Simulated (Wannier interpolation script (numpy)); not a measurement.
# How YTl turns charge current into spin current

YTl in the cubic space group Pm3̄m, with a = 3.751 Å. Bands with spin–orbit coupling from PBE in Quantum ESPRESSO were turned into Wannier functions on 4 × 4 × 4 k-points and interpolated to 84 × 84 × 84 for the sum, with Fermi occupations at 100 K. The component σ^z_xy gives the flow along x of spin along z when the field points along y; the unit is (ħ/e) S/cm, and numbers given in ħ/2e are twice as large. In this cubic crystal one number holds for every such set of perpendicular axes, up to the sign.

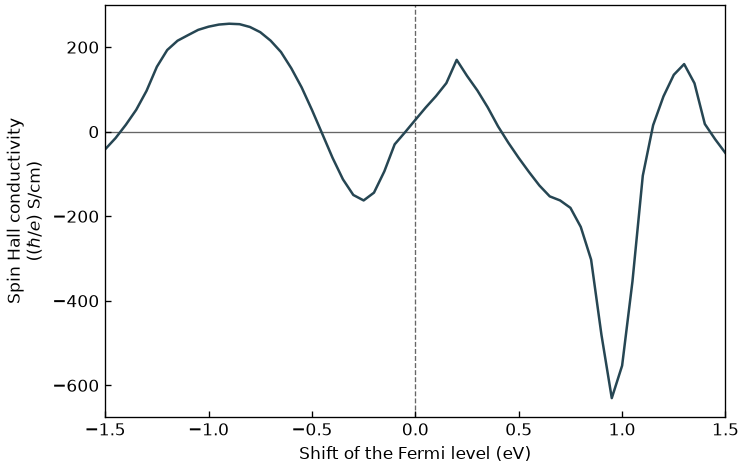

The spin Hall conductivity of the neutral crystal, at zero shift, is 28 (ħ/e) S/cm. A shift by up to 0.1 eV either way takes it anywhere between −30 and 84 (ħ/e) S/cm. The curve lies farthest from zero at +0.95 eV, with −630 (ħ/e) S/cm. The unnamed code, with its own potentials, gives 36 (ħ/e) S/cm for the same cell, so the digits say more than the method can. Small kinks in the curve can come from the finite mesh. Moving along the axis means filling or emptying the same bands, so it only hints at what an alloy would do. Only the intrinsic part is computed, which comes from the bands of the perfect crystal; scattering at impurities adds to it in experiment. Whether YTl has this structure at room temperature isn't tested here.

Measured cost of this study's runs, whether or not they are used above (PBE, spin-orbit, YTl, 2 atoms, cutoff 829.9 eV), on shared hosts:

| program | run | k-mesh | hardware | wall time |
| --- | --- | --- | --- | --- |
| Quantum ESPRESSO's pw.x | SCF | 6×6×6 | 2 MPI ranks of Arm Neoverse V2 | 29 s |
| Quantum ESPRESSO's pw.x | states at fixed density | 4×4×4 | 2 MPI ranks of Arm Neoverse V2 | 2.5 min |
| Wannier interpolation script | sums over meshes up to 84×84×84 | 4×4×4 | 2 threads of Arm Neoverse V2 | 28 s |

Each time is that of one step. Some steps read the files of earlier runs, which need not all be listed here.
